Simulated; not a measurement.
# Neighbours in CoTe₂, shell by shell

CoTe₂ in the trigonal space group P3̄m1, with a = 3.710 Å and c = 5.319 Å. Cell and atoms were relaxed with LDA.

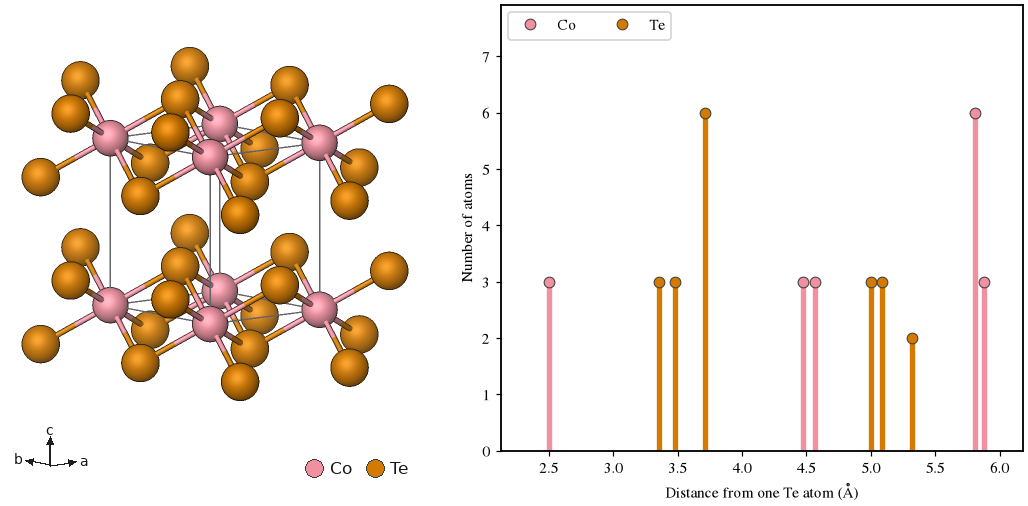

Counting outward from one Te, the atoms come in shells: 3 Co at 2.50 Å, 3 Te at 3.35 Å, 3 Te at 3.48 Å and 6 Te at 3.71 Å. A pair distribution function has its peaks at these distances, each broadened by the atoms' motion. The nearest other Te atoms lie 3.35 Å away, 1.34 times as far as the first shell.

| distance (Å) | element | atoms |
| --- | --- | --- |
| 2.500 | Co | 3 |
| 3.351 | Te | 3 |
| 3.479 | Te | 3 |
| 3.710 | Te | 6 |
| 4.474 | Co | 3 |
| 4.564 | Co | 3 |
| 5.000 | Te | 3 |
| 5.086 | Te | 3 |
| 5.319 | Te | 2 |
| 5.812 | Co | 6 |
| 5.882 | Co | 3 |

Cost of the run (cell relaxation, LDA, spin-orbit, CoTe2, 3 atoms, k-mesh 12×12×6, cutoff 420 eV): 2.6 min of wall time on 4 threads of Arm Neoverse V2, shared host.
